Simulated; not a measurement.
# Pt_Si (0) in a 126-atom cell of Si3N4 (P6_3/m), part 2 of 2

Aim: the structure, spin and electronic states of Pt_Si in Si3N4 (P6_3/m) with charge 0. The model is a cell of 126 host atoms with 1 Si taken out and 1 Pt put in.

Plane-wave PAW DFT, PBEsol; relaxation and single points of a defect supercell.

So far: The structure; Relaxation, PBEsol.

### Step 2. Relaxation, PBEsol (continued)

Level of this step: plane-wave PAW DFT, PBEsol; relaxation of all atoms of a defect supercell; PAW set soft_1.

Relaxation path:

```csv
step,energy less that of the first step (eV),largest force component (eV/Å)
1,0.0000,8.3061
2,-5.6262,2.6718
3,-7.4689,1.5803
4,-7.6013,0.7838
5,-7.6769,0.2414
6,-7.7223,0.1308
7,-7.7342,0.1607
8,-7.7440,0.1655
9,-7.6661,1.1568
10,-7.7515,0.2965
11,-7.7540,0.2232
12,-7.7586,0.0555
13,-7.7592,0.0400
14,-7.7591,0.0524
15,-7.7594,0.0177
```

Relaxation steps 9, 14 were tried and not accepted.

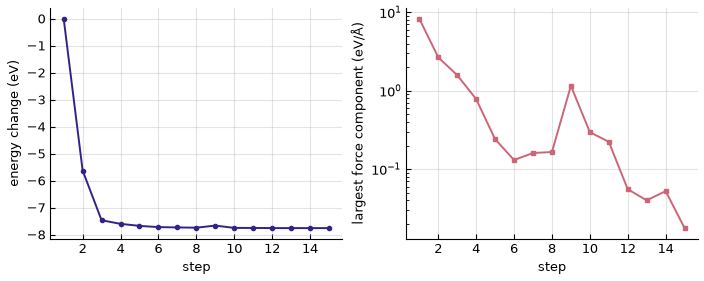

Energy and largest force along the relaxation.

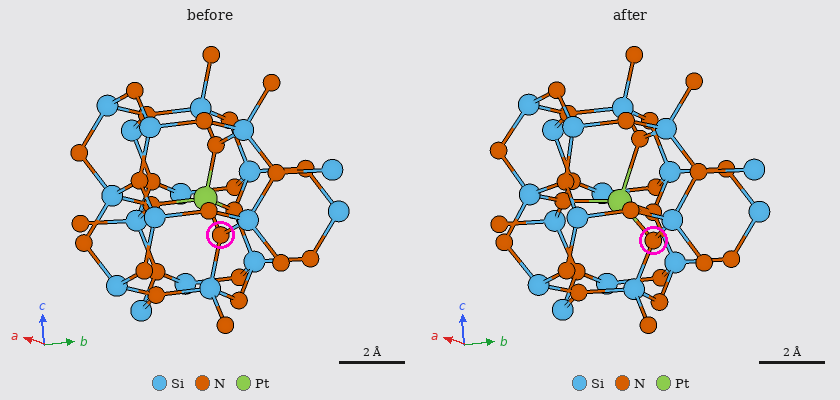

Before and after: the atoms that start within 5 Å of the centre. N71, which moves most, is ringed if it is among them.

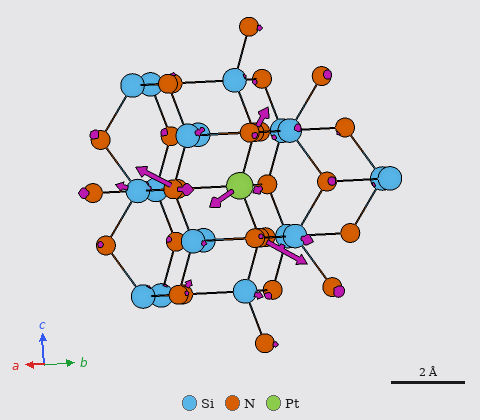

Displacements in the relaxation from the typed sites near the centre, exaggerated, the mean shift taken out; the longest in the cell stands for 0.40 Å.

The atoms that moved most (Å, from the sites as typed, ahead of the random displacement, the mean shift of all atoms taken out):

```csv
atom,dx,dy,dz,length
N71,-0.298,0.172,-0.213,0.405
N62,0.220,-0.226,0.174,0.360
Pt44,0.264,0.056,-0.131,0.300
N113,-0.045,0.128,0.164,0.213
N83,-0.186,-0.068,-0.009,0.199
Si52,0.030,-0.160,0.028,0.165
N35,0.006,0.156,-0.049,0.163
Si47,-0.045,0.125,-0.036,0.138
```

The largest force component ends at 0.0177 eV/Å, within the tolerance of 0.02 eV/Å. The energy fell by 7.76 eV, counted from the randomly displaced start.

Neighbours of Pt44 at the end:

```
atom  distance (Å)
 N62         1.910
 N71         1.964
 N67         2.001
N113         2.057
 N83         2.638
 Si2         2.828
Si56         2.864
Si86         3.063
 N20         3.113
Si47         3.116
```

### Step 3. Single point

Defect states can disperse in a cell of this size, so the energy is taken again at a 2×2×2 shifted mesh, on the relaxed structure. This run also reports how far each state near the gap is spread, and the spin density at the nuclei.

The sampling is now a 2×2×2 shifted mesh.

q0_M2.point/input.yaml

```yaml
crystal:
  checkpoint: "../q0_M2.relax.run"
  host: checkpoint
basis:
  ecutwfc: 420
  xc_grid: 2
hamiltonian:
  xc: pbesol
  pseudopotentials: { kind: paw, paw: { folder: soft_1 }, xc_functional: pbe }
kpoints:
  mp_grid: { grid: [2, 2, 2], shift: [0.5, 0.5, 0.5] }
magnetization:
  spin_polarized: true
  initial_magnetization: 2
  spin_locking: { lock_magnetization: hard }
scf:
  occupations: { method: fermi_dirac, width: 0.01 }
  max_iter: 80
output:
  forces: true
  eigenvalues: true
  charged_corrections:
    epsilon: [4.29, 4.29, 4.37]
    static_epsilon: [8.29, 8.29, 8.25]
    defect_position: [0.352834, 0.473222, 0.583333]
  eigenstates: { localisation: true }
  populations: true
  efg: {}
  band_densities: [{ bands: [v1, v1] }, { bands: [c1, c1] }]
  write_density: true
  write_potential: true
  volumetric_format: npy
  elf: true
checkpoint:
  read: "../q0_M2.relax.run"
  write: "../q0_M2.point.run"
  compress: false
  write_wavefunctions: false
  write_every: 100000
```

On the command line:

```bash
$ dft run input.yaml --threads 4 --pin off --max-ram 15073MiB --backend cpu --events-out ev --progress --plain --runs-dir out
```

Numbers of over 12 decimals in the logs are rounded to 6 here.

What it wrote:

```text
[...]
crystal.checkpoint: the structure is that of <dir>, a `relax` run, at its step 15: its result, under pbesol at a charge of 0 e; 126 atoms read, 0 with a starting moment; crystal.structure_sha256 for this input is
Pt: output.efg is read without spin–orbit coupling, which moves field gradients at and beside such atoms by some per cent and up to a factor of two; PAW files take it under magnetization.noncollinear and magnetization.spin_orbit
[...]
Crystal: 126 atoms, lattice volume = 1318.628 Å³
Basis set: ecut = 420 eV, 25805 PW (Γ), exchange–correlation on 180×180×120 points (8 copies of the dense FFT grid, shifted against one another)
Bands: 422, of which v1, the nominal top of the filled ones, is band 295 counted from 1 (294 counted from 0)
Symmetry: 1 space group operations
[...]
k-points: 4 of 8 (time reversal used)
[...]
Stability of the state it starts from, as read at its close in the collinear treatment: not read negative (Ritz values of 1 − χ₀K, real part plus size of imaginary part, from 1.0 to 1.2, by its mixing steps under no symmetry); [...]
Starting moments: Σ|m| = 2 μB on 126 of 126 sites; this step starts from the density that it was given
[...]
iter 1 solved again at ethr=1.41e-7 eV; its pass at ethr=3.10e-3 eV (dr2=8.30e-4 eV) is discarded
[...]
SCF iter   6: F=-72719.587763 eV  HF=-72719.587763 eV  |F-HF|=3.49e-10  |Δ(HF+E_count)|=   1.93e-8  Δρ=3.94e-7 (↑3.23e-7 ↓3.94e-7)  dr2=8.59e-9  dr2_m=1.64e-10  M=2.000 μB ∫|m|=2.043 μB  ethr=4.64e-12  ⟨swp⟩=8.2  Hψ=16967  notcnv=0
SCF 1 converged in 6 iterations: F = -72719.587763 eV  dr2 = 8.59e-9
[...]
SCF converged after 6 iterations
[...]
Magnetization: 2.0000 μB (296.0000 up, 294.0000 down)
Absolute magnetization: 2.0434 μB (∫|ρ↑−ρ↓|, with the PAW one-centre terms)
[...]
Per-site moments (μB) at R_I (Å): [(7.838816996651028e-5, 0.713253), (0.00324889, 0.701577), (0.00010365, 0.710561), [... 123 left out ...]
Free energy (F): -72719.587763 eV
[...]
Internal energy: -72719.587763 eV  (E = F + TS)
E sigma→0 (E₀):  -72719.587763 eV
Fermi energy:    9.179229 (↑ 9.482934, ↓ 8.805715) eV
[...]
--- Forces (eV/Å), atoms counted from 1 ---
  atom   1  Si     0.00073888    -0.00120676    -0.00012643
  atom   2  Si    -0.00122197    -0.00148299     0.00060754
  [... 41 atoms left out ...]
  atom  44  Pt    -0.00016507    -0.00335935    -0.00041594
  [... 4 atoms left out ...]
  atom  49  Si     0.00021251     0.00040638     0.00059173
  [... 12 atoms left out ...]
  atom  62  N      0.00253992     0.00265609    -0.00182391
  [... 4 atoms left out ...]
  atom  67  N      0.00241359    -0.00077056    -0.00004044
  [... 3 atoms left out ...]
  atom  71  N     -0.00115131    -0.00299374    -0.00341668
  [... 11 atoms left out ...]
  atom  83  N      0.00075787     0.00195910     0.00076355
  [... 2 atoms left out ...]
  atom  86  Si     0.00302269     0.00240525     0.00075044
  [... 4 atoms left out ...]
  atom  91  Si    -0.00058762     0.00142099    -0.00219399
  [... 21 atoms left out ...]
  atom 113  N     -0.00267109    -0.01977429     0.00294348
  [... 13 atoms left out ...]
  max |Σ_I F_I| component: 5.60e-5 eV/Å
--- PAW observables at the nuclei: V_zz in 10²¹ V/m², potentials from the cell's mean, atoms counted from 1 ---
  [... 2 lines on atoms farther from the defect left out ...]
  atom   2  Si V_zz =    -1.363963   η = 0.9052   by run symmetry: allowed
            electrostatic potential = -1360.220215 V   contact ρ = 12820.546176 e/Å³   contact ρ_s (e/Å³): all electrons +0.086009, valence +0.091028
  [... 82 lines on atoms farther from the defect left out ...]
  atom  44  Pt V_zz =   +40.108505   η = 0.2964   by run symmetry: allowed
[...]
atom  49  Si V_zz =    +1.088843   η = 0.5275   by run symmetry: allowed
[...]
atom  62  N  V_zz =    +3.550984   η = 0.7016   by run symmetry: allowed
[...]
atom  67  N  V_zz =    -6.447372   η = 0.9943   by run symmetry: allowed
[...]
atom  71  N  V_zz =    -3.997511   η = 0.7981   by run symmetry: allowed
[...]
atom  83  N  V_zz =    -2.431887   η = 0.2695   by run symmetry: allowed
[...]
atom  86  Si V_zz =    -1.791744   η = 0.3662   by run symmetry: allowed
[...]
atom  91  Si V_zz =    +1.061932   η = 0.5509   by run symmetry: allowed
[...]
atom 113  N  V_zz =    -4.798297   η = 0.6570   by run symmetry: allowed
[...]
--- Band table (eV; the first three rows and the last of 8) ---
[...]
[... further k-points left out ...]
--- Löwdin populations: 126 sites ---
  site symbol       q [e]    m [muB]
     0     Si      2.6447     0.0001
     1     Si      2.6973     0.0148
  [... 41 atoms left out ...]
    43     Pt     16.7711     0.7434
  [... 4 atoms left out ...]
    48     Si      2.6573     0.0037
  [... 12 atoms left out ...]
    61      N      5.8030     0.2980
  [... 4 atoms left out ...]
    66      N      5.8054     0.1354
  [... 3 atoms left out ...]
    70      N      5.8583     0.1679
  [... 11 atoms left out ...]
    82      N      5.8592     0.0166
  [... 2 atoms left out ...]
    85     Si      2.6704     0.0069
  [... 4 atoms left out ...]
    90     Si      2.6593    -0.0003
  [... 21 atoms left out ...]
   112      N      5.8898     0.3188
  [... 13 atoms left out ...]
  spilling = 0.013861 (of n_electrons = 590.000000)
--- Band densities, each state counted as filled ---
  window                                       electrons  max residual (eV)  cut levels
  bands: [v1, v1]                    1.000000 + 1.000000             1.5e-4           0
  bands: [c1, c1]                    1.000000 + 1.000000             1.3e-4           0
```

Wall time 9.8 min (4 threads of Arm Neoverse V1, shared host); peak memory 10 GiB.

Under PBEsol at a 2×2×2 shifted mesh the largest force component on this structure is 0.02 eV/Å.

States next to the filling edge at the first k-point, on the run's own zero (eigenstates.tsv). The participation number counts the atoms that a state is spread over, of 126; bands count from 0.

```
spin  band  energy (eV)  occupation  participation  largest share on  share
down   288        7.841        1.00           30.1               N24   0.08
down   289        7.896        1.00           38.8              Pt44   0.09
down   290        7.934        1.00           41.3               N21   0.05
down   291        7.998        1.00           32.0               N67   0.11
down   292        8.049        1.00           56.2               N64   0.04
down   293        8.307        1.00            9.2              Pt44   0.20
down   294        9.300        0.00            5.5              Pt44   0.36
down   295        9.669        0.00            4.9              Pt44   0.40
down   296       10.160        0.00            5.0              Pt44   0.40
down   297       12.799        0.00           88.7              Si59   0.03
down   298       12.903        0.00           97.3             Si101   0.03
  up   290        7.915        1.00           35.3              N106   0.06
  up   291        7.946        1.00           64.1              N105   0.03
  up   292        8.024        1.00           52.0               N21   0.04
  up   293        8.119        1.00           14.5              N113   0.15
  up   294        8.785        1.00            6.4              Pt44   0.32
  up   295        9.059        1.00            5.3              Pt44   0.36
  up   296        9.909        0.00            5.1              Pt44   0.39
  up   297       12.793        0.00           88.2              Si59   0.03
  up   298       12.895        0.00           97.0             Si101   0.03
  up   299       12.929        0.00           89.6              Si58   0.03
  up   300       13.077        0.00           42.6              Si56   0.07
```

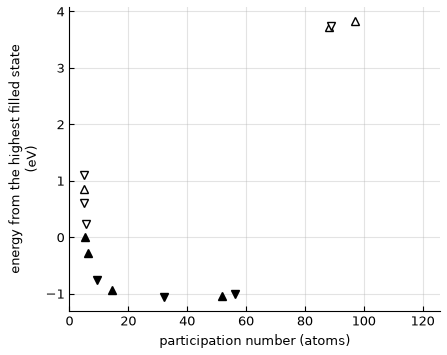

States next to the filling edge at the first k-point: energy against spread. Filled marks are occupied, open marks empty; triangles up and down are the spins.

Under PBEsol at the first k-point of a 2×2×2 shifted mesh, the highest filled state is spin up, spread over 5 of 126 atoms, and the lowest empty one, 0.24 eV above it, is spin down, spread over 5 of 126 atoms.

Löwdin populations of the atoms near the centre, and their excess over far atoms of the same element, which can also hold differences between inequivalent host sites (the log counts sites from 0):

```
atom  distance from the centre (Å)  electrons  excess
Pt44                          0.30     16.771       -
 N67                          1.76      5.805  -0.099
N113                          1.94      5.890  -0.015
 N71                          2.04      5.858  -0.046
 N62                          2.05      5.803  -0.102
 N83                          2.89      5.859  -0.045
Si86                          2.91      2.670   0.027
 Si2                          2.95      2.697   0.054
```

The largest moments in the atoms' spheres: Pt44 0.54, N113 0.18, N62 0.18, N71 0.10, N67 0.09, N35 0.02 μB.

Contact couplings A = (2/3) μ0 ge μB gN μN ρs / (2S h), for each element's most abundant magnetic isotope:

```csv
atom,isotope,distance from the centre (Å),contact spin density (e/Å³),A (MHz)
Pt44,195Pt,0.30,-6.2,-448.1
N113,14N,1.94,0.714,17.1
Si47,29Si,3.19,0.0872,-5.7
Si2,29Si,2.95,0.0860,-5.7
Si89,29Si,3.13,0.0852,-5.6
N67,14N,1.76,0.210,5.0
Si56,29Si,3.11,-0.0640,4.2
N62,14N,2.05,0.175,4.2
N29,14N,4.46,0.129,3.1
Si91,29Si,3.03,-0.0374,2.5
```

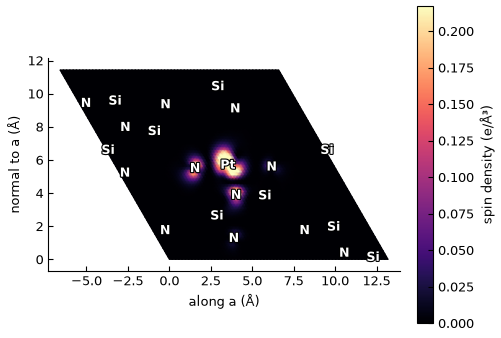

Spin density in the ab plane at fractional z = 0.583, through the centre, with atoms of Si and Pt and N within 0.45 Å of it.

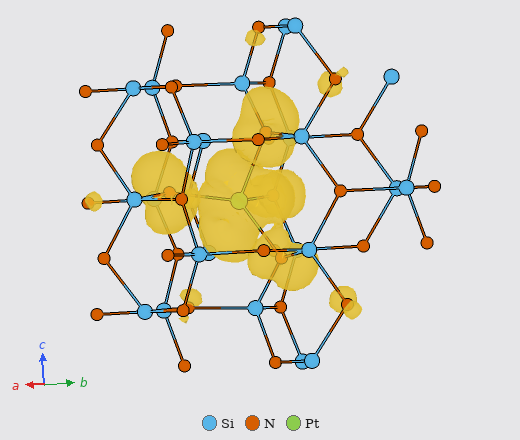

Surface of spin density = 0.024 e/Å³, which holds about 70 % of the integral of its size. Atoms within 5.5 Å of the centre are drawn.

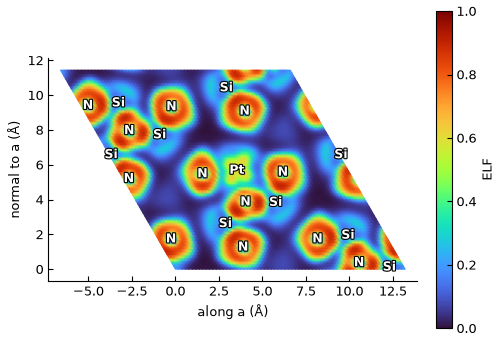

ELF in the ab plane at fractional z = 0.583, through the centre, with atoms of Si and Pt and N within 0.45 Å of it. It is the smooth field of the valence electrons, not physical close to the nuclei.

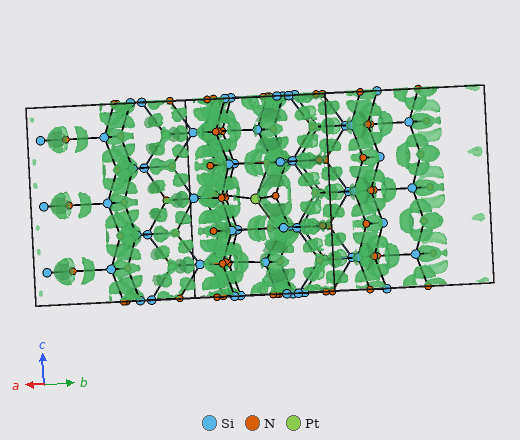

Surface of ELF = 0.83.

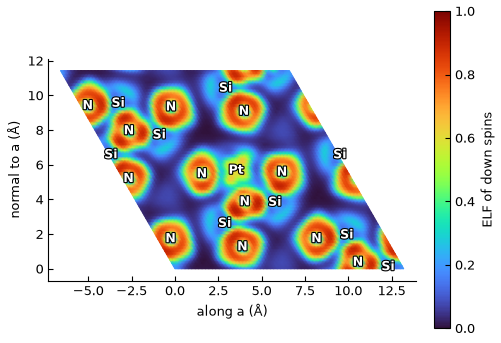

ELF of down spins in the ab plane at fractional z = 0.583, through the centre, with atoms of Si and Pt and N within 0.45 Å of it. It is the smooth field of the valence electrons, not physical close to the nuclei.

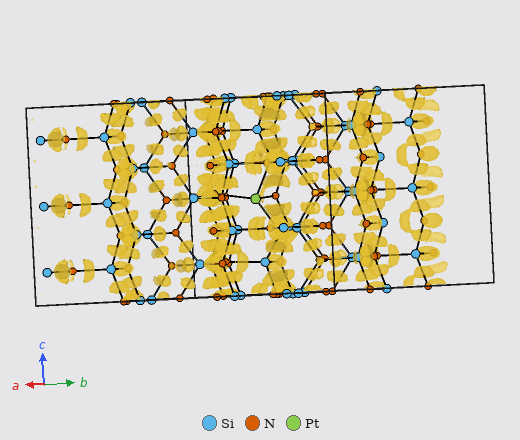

Surface of ELF of down spins = 0.84.

### Step 4. Outcome

* charge: 0
* total moment: 2.00 μB, locked in the input
* energy over the lowest state of this charge, uncorrected: 0.27 eV
* energy gained in the first finished relaxation of this state as set up: 7.76 eV, from the randomly displaced start
* largest displacement from the ideal sites: 0.40 Å
* neighbours of Pt44: N 1.91, N 1.96, N 2.00, N 2.06, N 2.64, Si 2.83, Si 2.86 Å
* move of Pt44 off its site: 0.30 Å
* highest filled state at the first k-point: spin up, spread over 5 of 126 atoms
* lowest empty state at the first k-point: 0.24 eV above it, spin down, spread over 5 of 126 atoms
* largest moment in an atom's sphere: 0.54 μB on Pt44
* largest contact hyperfine coupling: -448 MHz (195Pt, Pt44)

**Reading.** At charge 0 the cell relaxes by 7.76 eV from its start (a figure that depends in part on that start) in its first finished relaxation; after the last one (PBEsol) atoms stand up to 0.40 Å from the ideal sites; at the first k-point the highest filled state is spread over 5 of 126 atoms and the lowest empty one lies 0.24 eV above it. place-levels (PBEsol) holds charge 0 at 0 μB (lowest) and 2 μB (0.27 eV over the lowest), and puts (+1/0) at 0.31 eV and (0/−1) at 1.51 eV above the valence top, with a gap of 4.19 eV. Another run of this charge, with another spin or start, lies 0.27 eV lower under PBEsol at a 2×2×2 shifted mesh, so this is not the ground state. The energy fell by 7.759 eV from the randomly displaced start; against the sites as typed, N71 ends farthest off, by 0.40 Å, once the mean shift is taken out. What this leaves open: the images are only 8.7 Å apart; PBEsol makes the gap too small and tends to spread out bound carriers; spin–orbit coupling, which can matter with heavy atoms, is left out.

[Logs are printed without paths, hosts, clocks, repeated set-up lines and the standing remarks that a program may print on its own settings, such as how far it seeks lower states.]

[Hosts, paths, dates, database ids (printed as entryN), source tags and the programs' standing remarks are cut or masked in the printed files.]

[A defect's name tells the site on which it was built; relaxed atoms can leave that site.]

[For some hosts the program warned that the k-mesh of the response run may be too coarse for force constants and the static dielectric constant; such warnings are not shown here.]
